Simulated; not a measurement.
# How BeS expands on heating

BeS (space group F4̄3m, No. 216); a = 4.796 Å. Computed with LDA phonons from the program in the quasi-harmonic approximation.

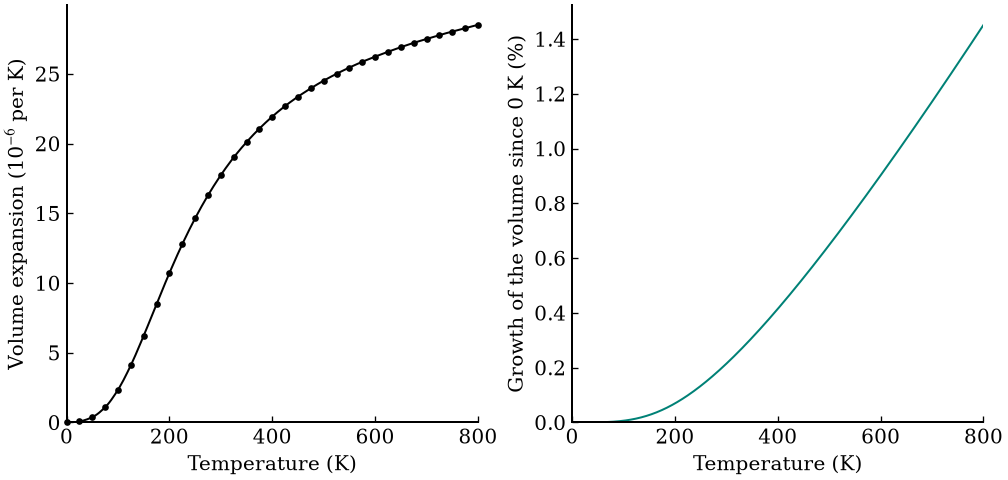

At 300 K the volume grows by 17.7 × 10⁻⁶ per kelvin, which is 5.9 × 10⁻⁶ for a length. From 0 to 800 K the volume grows by 1.45 % in all. The quasi-harmonic approximation behind this lets the phonons depend on the volume and on nothing else, which fails near melting.

Measured cost: 17 s on 4 threads of Arm Neoverse V2, shared host (DFPT phonons, LDA, BeS, 2 atoms, k-mesh 8×8×8, cutoff 420 eV, q-mesh 4×4×4).
